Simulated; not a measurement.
# 1T-TaS₂ monolayer stretched by 2 %: simulated valence spectra at two photon energies

1T-TaS₂ monolayer stretched by 2 %; a = 3.417 Å in the plane. A PBEsol calculation by the program (a plane-wave cutoff of 420 eV and 12 × 12 × 1 k-points). Each shell's density of states is weighted with its atomic cross section and its angular factor (linearly polarised light, analyser at 0°) and broadened (Gaussian of 0.45 eV, Lorentzian of 0.1 eV growing by 0.03 eV per eV of depth). Atoms further below the surface count less.

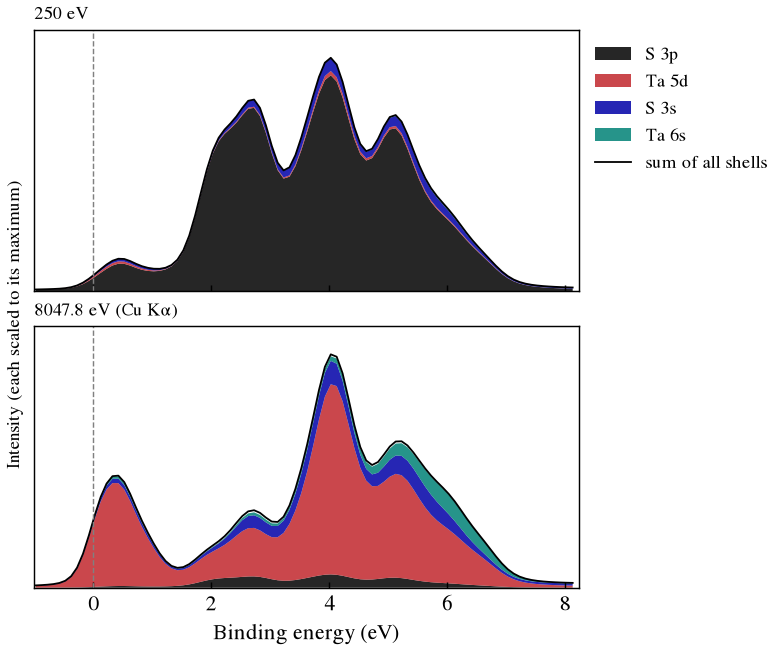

At 250 eV the plotted intensity is almost purely S 3p (92 %). At 8047.8 eV the plotted intensity is mainly Ta 5d (74 %) with S 3s (12 %). The share of Ta 5d grows the most on going to the higher photon energy. Between 250 and 8047.8 eV the cross section per electron falls by a factor of 31000 for S 3p and of 340 for Ta 5d. Another strong line lies outside the plot: S 3s at 13.1 eV.

Measured spectra hold satellites and a background too, and their peaks are shifted by self-energy effects. Spin–orbit coupling is left out; with Ta it would split and shift some states. The real material distorts into a charge-density wave below some temperature, which this small cell can't hold.

Cost of the run (SCF, states at listed k-points and DOS, PBEsol, spin-polarised, TaS2, 3 atoms, k-mesh 12×12×1, cutoff 420 eV): 5.9 s of wall time on 4 threads of Arm Neoverse V2, shared host.
